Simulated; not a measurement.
**In: energies, forces and stress near the listed structure**

Aim: see how energy, forces, stress and gap of In answer to moves of single atoms, random distortions, further strains and shifts, swapped elements, other functionals. Nothing is relaxed unless a step says so.

Computed with an electronic-structure code (DFT PBE, scalar-relativistic, plane waves, PAW, unless a step's input says otherwise).

### 1 The structure to begin with

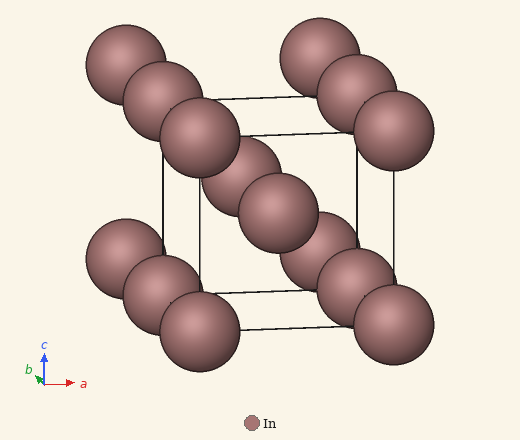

The starting structure, seen slightly off an axis (indium brown). 1×2×1 cells are drawn. Atoms on the faces are drawn again on the opposite ones. The cell drawn here is the conventional one.

Structure file:

```cif
data_structure
_symmetry_space_group_name_H-M 'P 1'
_symmetry_Int_Tables_number 1
_cell_length_a 3.2606
_cell_length_b 3.2606
_cell_length_c 3.2606
_cell_angle_alpha 109.471
_cell_angle_beta 109.471
_cell_angle_gamma 109.471
_cell_volume 26.69
loop_
_atom_site_label
_atom_site_type_symbol
_atom_site_fract_x
_atom_site_fract_y
_atom_site_fract_z
_atom_site_occupancy
In1 In 0.00000 0.00000 0.00000 1
```

The structure comes from the Materials Project (structure only).

### 2 Another functional, on a distorted cell: LDA

What differs from the listed cell: strain xx, yy, zz, yz, xz, xy = +0.3, +0.3, +0.3, +0.0, +0.0, +0.0 %.

File input.yaml:

```yaml
crystal:
  lattice:
    - [-1.8873633299, 1.8873633299, 1.8873633299]
    - [1.8873633299, -1.8873633299, 1.8873633299]
    - [1.8873633299, 1.8873633299, -1.8873633299]
  atoms:
    - { symbol: In, position: [0.0, 0.0, 0.0] }
basis:
  ecutwfc: 420
kpoints:
  mp_grid: { grid: [16, 16, 16] }
hamiltonian:
  xc: lda
scf:
  occupations: { method: gaussian, width: 0.1 }
output:
  forces: true
  stress: true
  eigenvalues: true
```

The log of the run, shortened:

```text
Warning: RAYON_NUM_THREADS=1 ignored (pool sized by the plan → 1); use --threads N
[...]
Pseudopotentials: kind: paw
Pseudopotential: In, paw, valence charge 13, recommended cutoff 420 eV (normal), In.paw
Functional definition: SPW92
[...]
Crystal: 1 atoms, lattice volume = 26.892 Å³
Basis set: ecut = 420 eV, 531 PW (Γ)
Bands: 11, of which v1, the nominal top of the filled ones, is band 7 counted from 1 (6 counted from 0)
Symmetry: 48 space group operations
Space group: Im-3m (ITA 229), of the structure as read, at distance tolerance 3.0e-5 Å
k-points: 145 of 4096
[...]
SCF iter   1: F=—  HF=-5457.128911 eV  |F-HF|=—  |Δ(HF+E_count)|=         —  Δρ=7.26e-3  dr2=7.95e-3  ethr=1.77e-3  ⟨swp⟩=5.0  Hψ=9352  notcnv=0
[...]
SCF iter   7: F=-5457.124916 eV  HF=-5457.124916 eV  |F-HF|=2.94e-9  |Δ(HF+E_count)|=   6.32e-8  Δρ=3.47e-6  dr2=2.86e-9  ethr=7.69e-10  ⟨swp⟩=6.0  Hψ=7079  notcnv=0
[...]
SCF converged after 7 iterations
Free energy (F): -5457.124916 eV
[...]
E sigma→0 (E₀):  -5457.123379 eV
Entropy (-TS):   -0.003075 eV (-3.075 meV/atom)
Fermi energy:    9.506032 eV
[...]
--- Forces (eV/Å), atoms counted from 1 ---
  atom   1  In    -0.00000000     0.00000000     0.00000000
[...]
--- Stress (GPa, compression-positive) ---
       -3.025035      -0.000000       0.000000
       -0.000000      -3.025035       0.000000
        0.000000      -0.000000      -3.025035
  P = ⅓ Tr σ = -3.0250 GPa (-30.250 kbar)
--- Band table (eV; the first three rows and the last of 145) ---
  k-point 0: bands = ["-5.0384", "-5.0384", "-5.0384", "-4.7742", "-4.7742", "0.1259", "20.1522", "20.1522", "20.1522", "22.5258", "22.5258"]
[...]
```

Run time: 2.8 s. Hardware: 1 thread of an Arm CPU, shared host; peak memory 0.3 GiB.

### 3 A change within a subgroup

Against the listed cell: strain xx, yy, zz, yz, xz, xy = +5.1, -2.4, +1.8, +1.9, -4.0, +0.5 %.

File input.yaml:

```yaml
crystal:
  lattice:
    - [-2.0445165369, 1.8639070654, 2.0268396249]
    - [1.8939145177, -1.7927476113, 1.8050781516]
    - [2.0625134782, 1.8107445526, -1.9556801708]
  atoms:
    - { symbol: In, position: [0.0, 0.0, 0.0] }
basis:
  ecutwfc: 420
kpoints:
  mp_grid: { grid: [14, 14, 14] }
hamiltonian:
  xc: pbe
scf:
  occupations: { method: gaussian, width: 0.1 }
output:
  forces: true
  stress: true
  eigenvalues: true
```

The log of the run, shortened:

```text
Warning: RAYON_NUM_THREADS=1 ignored (pool sized by the plan → 1); use --threads N
[...]
[... 2 set-up lines as earlier in the session ...]
Functional definition: PBE
[...]
Crystal: 1 atoms, lattice volume = 27.803 Å³
Basis set: ecut = 420 eV, 543 PW (Γ), exchange–correlation on 48×48×48 points (8 copies of the dense FFT grid, shifted against one another)
Bands: 11, of which v1, the nominal top of the filled ones, is band 7 counted from 1 (6 counted from 0)
Symmetry: 2 space group operations
Space group: P-1 (ITA 2), of the structure as read, at distance tolerance 3.0e-5 Å
k-points: 1376 of 2744
[...]
SCF iter   1: F=—  HF=-5597.829852 eV  |F-HF|=—  |Δ(HF+E_count)|=         —  Δρ=7.76e-4  dr2=1.08e-4  ethr=1.77e-3  ⟨swp⟩=5.0  Hψ=88828  notcnv=0
[...]
SCF iter   7: F=-5597.829425 eV  HF=-5597.829425 eV  |F-HF|=7.34e-8  |Δ(HF+E_count)|=   3.06e-7  Δρ=2.00e-5  dr2=5.77e-8  ethr=7.69e-10  ⟨swp⟩=4.4  Hψ=63113  notcnv=0
[...]
SCF converged after 7 iterations
Free energy (F): -5597.829425 eV
[...]
E sigma→0 (E₀):  -5597.828324 eV
Entropy (-TS):   -0.002202 eV (-2.202 meV/atom)
Fermi energy:    9.442785 eV
[...]
--- Forces (eV/Å), atoms counted from 1 ---
  atom   1  In     0.00000000     0.00000000     0.00000000
[...]
--- Stress (GPa, compression-positive) ---
        0.195167      -0.218907       1.159294
       -0.218907       0.006344      -0.324512
        1.159294      -0.324512       0.191199
  P = ⅓ Tr σ = 0.1309 GPa (1.309 kbar)
--- Band table (eV; the first three rows and the last of 1376) ---
  k-point 0: bands = ["-5.2747", "-5.2090", "-5.1221", "-4.9745", "-4.9353", "0.2904", "18.3820", "19.9171", "20.7105", "22.0273", "22.1105"]
[...]
```

It took 27 s on 1 thread of an Arm CPU, shared host; peak memory 0.65 GiB.

### 4 A change within a subgroup

The change: strain xx, yy, zz, yz, xz, xy = +1.7, +1.7, +0.2, +0.0, +0.0, +0.0 %.

File input.yaml:

```yaml
crystal:
  lattice:
    - [-1.9152435287, 1.9152435287, 1.8870056501]
    - [1.9152435287, -1.9152435287, 1.8870056501]
    - [1.9152435287, 1.9152435287, -1.8870056501]
  atoms:
    - { symbol: In, position: [0.0, 0.0, 0.0] }
basis:
  ecutwfc: 420
kpoints:
  mp_grid: { grid: [14, 14, 14] }
hamiltonian:
  xc: pbe
scf:
  occupations: { method: gaussian, width: 0.1 }
output:
  forces: true
  stress: true
  eigenvalues: true
```

The log of the run, shortened:

```text
Warning: RAYON_NUM_THREADS=1 ignored (pool sized by the plan → 1); use --threads N
[...]
[... 3 set-up lines as earlier in the session ...]
[...]
Crystal: 1 atoms, lattice volume = 27.687 Å³
Basis set: ecut = 420 eV, 547 PW (Γ), exchange–correlation on 48×48×48 points (8 copies of the dense FFT grid, shifted against one another)
Bands: 11, of which v1, the nominal top of the filled ones, is band 7 counted from 1 (6 counted from 0)
Symmetry: 16 space group operations
Space group: I4/mmm (ITA 139), of the structure as read, at distance tolerance 3.0e-5 Å
k-points: 244 of 2744
[...]
SCF iter   1: F=—  HF=-5597.834588 eV  |F-HF|=—  |Δ(HF+E_count)|=         —  Δρ=7.84e-4  dr2=9.68e-5  ethr=1.77e-3  ⟨swp⟩=5.0  Hψ=15654  notcnv=0
[...]
SCF iter   7: F=-5597.834174 eV  HF=-5597.834175 eV  |F-HF|=1.27e-7  |Δ(HF+E_count)|=   4.34e-7  Δρ=2.61e-5  dr2=9.89e-8  ethr=7.69e-10  ⟨swp⟩=4.5  Hψ=11479  notcnv=0
[...]
SCF converged after 7 iterations
Free energy (F): -5597.834174 eV
[...]
E sigma→0 (E₀):  -5597.832058 eV
Entropy (-TS):   -0.004233 eV (-4.233 meV/atom)
Fermi energy:    9.445025 eV
[...]
--- Forces (eV/Å), atoms counted from 1 ---
  atom   1  In    -0.00000000    -0.00000000    -0.00000000
[...]
--- Stress (GPa, compression-positive) ---
        0.227509      -0.000000      -0.000000
       -0.000000       0.227509       0.000000
       -0.000000       0.000000      -0.219440
  P = ⅓ Tr σ = 0.0785 GPa (0.785 kbar)
--- Band table (eV; the first three rows and the last of 244) ---
  k-point 0: bands = ["-5.1470", "-5.1363", "-5.1363", "-4.9051", "-4.8952", "0.3268", "19.9449", "19.9449", "20.0746", "22.2517", "22.2517"]
[...]
```

Wall time 4.7 s (1 thread of an Arm CPU, shared host); peak memory 0.34 GiB.

### 5 One element swapped, cell strained: In → Tl, first probe

The change: Tl takes all sites of In, and lengths are scaled by 1.013 as a first guess of the size; strain xx, yy, zz, yz, xz, xy = -0.3, -0.3, -0.3, +0.0, +0.0, +0.0 %.

File input.yaml:

```yaml
crystal:
  lattice:
    - [-1.8998111966, 1.8998111966, 1.8998111966]
    - [1.8998111966, -1.8998111966, 1.8998111966]
    - [1.8998111966, 1.8998111966, -1.8998111966]
  atoms:
    - { symbol: Tl, position: [0.0, 0.0, 0.0] }
basis:
  ecutwfc: 420
kpoints:
  mp_grid: { grid: [6, 6, 6] }
hamiltonian:
  xc: pbe
scf:
  occupations: { method: gaussian, width: 0.1 }
output:
  forces: true
  stress: true
  eigenvalues: true
```

The log of the run, shortened:

```text
Warning: RAYON_NUM_THREADS=1 ignored (pool sized by the plan → 1); use --threads N
[...]
[... 1 set-up line as earlier in the session ...]
Pseudopotential: Tl, paw, valence charge 13, recommended cutoff 420 eV (normal), Tl.paw
[... 1 set-up line as earlier in the session ...]
[...]
Crystal: 1 atoms, lattice volume = 27.428 Å³
Basis set: ecut = 420 eV, 555 PW (Γ), exchange–correlation on 48×48×48 points (8 copies of the dense FFT grid, shifted against one another)
Bands: 11, of which v1, the nominal top of the filled ones, is band 7 counted from 1 (6 counted from 0)
[... 2 set-up lines as earlier in the session ...]
k-points: 16 of 216
[...]
SCF iter   1: F=—  HF=-11444.081599 eV  |F-HF|=—  |Δ(HF+E_count)|=         —  Δρ=7.19e-4  dr2=1.01e-4  ethr=1.77e-3  ⟨swp⟩=5.2  Hψ=1082  notcnv=0
[...]
SCF iter   6: F=-11444.081200 eV  HF=-11444.081200 eV  |F-HF|=8.89e-10  |Δ(HF+E_count)|=   2.86e-8  Δρ=2.95e-6  dr2=2.63e-9  ethr=3.84e-10  ⟨swp⟩=3.9  Hψ=714  notcnv=0
[...]
SCF converged after 6 iterations
Free energy (F): -11444.081200 eV
[...]
E sigma→0 (E₀):  -11444.077248 eV
Entropy (-TS):   -0.007904 eV (-7.904 meV/atom)
Fermi energy:    10.837223 eV
[...]
--- Forces (eV/Å), atoms counted from 1 ---
  atom   1  Tl    -0.00000000     0.00000000    -0.00000000
[...]
--- Stress (GPa, compression-positive) ---
        5.301832       0.000000       0.000000
       -0.000000       5.301832      -0.000000
        0.000000       0.000000       5.301832
  P = ⅓ Tr σ = 5.3018 GPa (53.018 kbar)
--- Band table (eV; the first three rows and the last of 16) ---
  k-point 0: bands = ["-0.7231", "-0.7231", "-0.7231", "-0.2467", "-0.2467", "0.6986", "22.3383", "22.3383", "22.3383", "23.4490", "23.4490"]
[...]
```

Wall time 0.57 s (1 thread of an Arm CPU, shared host); peak memory 0.25 GiB.

### 6 One element swapped, cell strained: In → Tl

input.yaml: that of step 5 with these lines changed.

```diff
@@ -10,3 +10,3 @@
 kpoints:
-  mp_grid: { grid: [6, 6, 6] }
+  mp_grid: { grid: [16, 16, 16] }
 hamiltonian:
```

The log of the run, shortened:

```text
Warning: RAYON_NUM_THREADS=1 ignored (pool sized by the plan → 1); use --threads N
[...]
[... 3 set-up lines as earlier in the session ...]
[...]
Crystal: 1 atoms, lattice volume = 27.428 Å³
Basis set: ecut = 420 eV, 555 PW (Γ), exchange–correlation on 48×48×48 points (8 copies of the dense FFT grid, shifted against one another)
Bands: 11, of which v1, the nominal top of the filled ones, is band 7 counted from 1 (6 counted from 0)
[... 2 set-up lines as earlier in the session ...]
k-points: 145 of 4096
[...]
SCF iter   1: F=—  HF=-11444.093374 eV  |F-HF|=—  |Δ(HF+E_count)|=         —  Δρ=4.84e-4  dr2=4.40e-5  ethr=1.77e-3  ⟨swp⟩=5.4  Hψ=10134  notcnv=0
[...]
SCF iter   6: F=-11444.092895 eV  HF=-11444.092895 eV  |F-HF|=2.15e-10  |Δ(HF+E_count)|=   1.33e-9  Δρ=1.46e-6  dr2=6.02e-10  ethr=1.45e-10  ⟨swp⟩=3.1  Hψ=5726  notcnv=0
[...]
SCF converged after 6 iterations
Free energy (F): -11444.092895 eV
[...]
E sigma→0 (E₀):  -11444.091744 eV
Entropy (-TS):   -0.002302 eV (-2.302 meV/atom)
Fermi energy:    11.033638 eV
[...]
--- Forces (eV/Å), atoms counted from 1 ---
  atom   1  Tl    -0.00000000     0.00000000    -0.00000000
[...]
--- Stress (GPa, compression-positive) ---
        5.151334      -0.000000      -0.000000
        0.000000       5.151334      -0.000000
       -0.000000       0.000000       5.151334
  P = ⅓ Tr σ = 5.1513 GPa (51.513 kbar)
--- Band table (eV; the first three rows and the last of 145) ---
  k-point 0: bands = ["-0.7240", "-0.7240", "-0.7240", "-0.2478", "-0.2478", "0.6996", "22.3386", "22.3386", "22.3386", "23.4507", "23.4507"]
[...]
```

Run time: 2.6 s. Hardware: 1 thread of an Arm CPU, shared host; peak memory 0.3 GiB.

[end of part 1 of 2]
